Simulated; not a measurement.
# Bi₂WO₆: crystal structure

Bi₂WO₆ in the orthorhombic space group Aea2, with a = 5.418 Å, b = 16.288 Å and c = 5.407 Å. The picture shows the structure after relaxing cell and atoms with LDA.

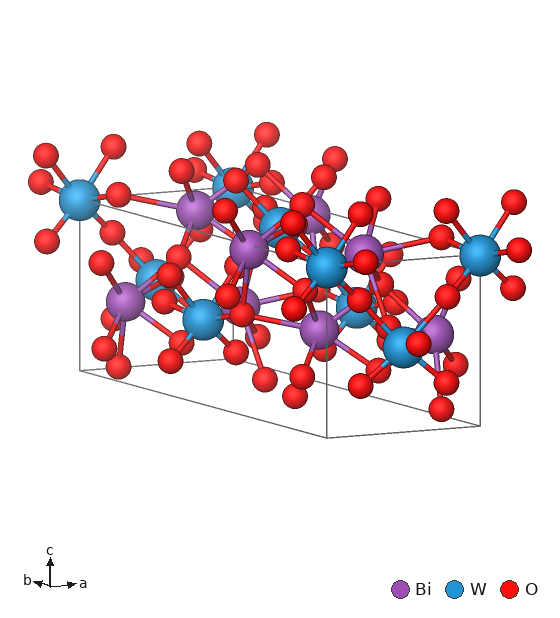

The frame is the conventional cell. Atoms beyond the cell are drawn where they complete the neighbours of those inside.

## Questions

1. How many O atoms surround each Bi, and how far away?
2. How many O atoms surround each W, and how far away?

## Answers

1. Six O, three at 2.19–2.30 Å and three at 2.45–2.47 Å.
2. Six O, four at 1.80–1.86 Å and two at 2.09 Å.

Whether Bi₂WO₆ takes this structure at room conditions isn't tested here.

The run (cell relaxation, LDA, Bi2WO6, 18 atoms, k-mesh 5×5×5, cutoff 420 eV) took 3.7 min on 4 threads of Arm Neoverse V2, shared host.
